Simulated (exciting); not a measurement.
Two BSE runs for the I L₃ edge of CsI, space group Fm-3m. Run A: exciting, all-electron LAPW+lo, LDA, exchange and screened direct term (singlet BSE), 3×3×3 shifted k points, 52 conduction bands, |G+q| up to 3 bohr⁻¹ (2 in the exchange term), full RPA screening with nempty = 85, Lorentzian half width 1.54 eV. Run B has a fault in its input.

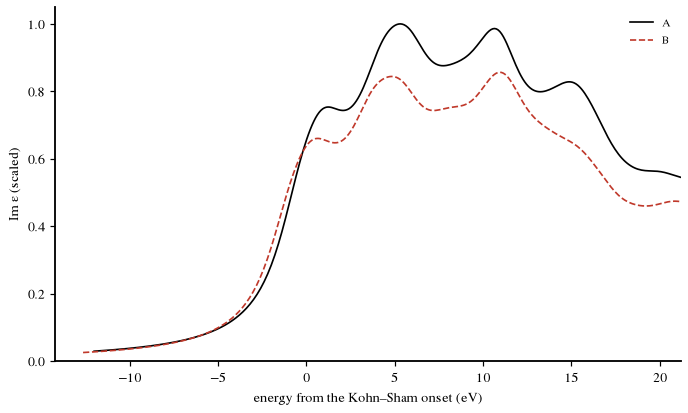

Energy from the Kohn–Sham onset, core level to the lowest empty state found on the meshes used; one zero for both, scaled to A's maximum.

**Question.** What most likely went wrong in run B?

The basis cutoff rgkmax is far too low (basis cutoff rgkmax from 7 to 4.5). Against run A the r.m.s. difference is 15 %. The highest maximum lies at 10.9 eV (0.86), against 5.3 eV (1.00). The first bright state moves from -0.97 to -1.58 eV. The lowest bare transition of this run lies at -0.20 eV, against 0.40. A small basis shifts bands and core levels against each other. Other settings could leave a like mark; this is the change that was made.

Measured cost of this study's runs, whether or not they are used above (exciting, LDA, LAPW, CsI, 2 atoms, k-mesh 3×3×3), all on 4 MPI ranks of Intel Xeon at 2.50GHz (Skylake/Cascade Lake), shared host:

| run | empty bands | runs | wall time |
| --- | --- | --- | --- |
| SCF | – | 2 | 81 s to 1.9 min each |
| core-level BSE | 52 | 1 | 51 min |
| SCF (altered settings) | – | 1 | 75 s |
| core-level BSE (altered settings) | 52 | 1 | 40 min |

Each time is that of one step. Some steps read the files of earlier runs, which need not all be listed here.

[Hosts, paths, dates, database ids (printed as entryN), source tags and the programs' standing remarks are cut or masked in the printed files.]
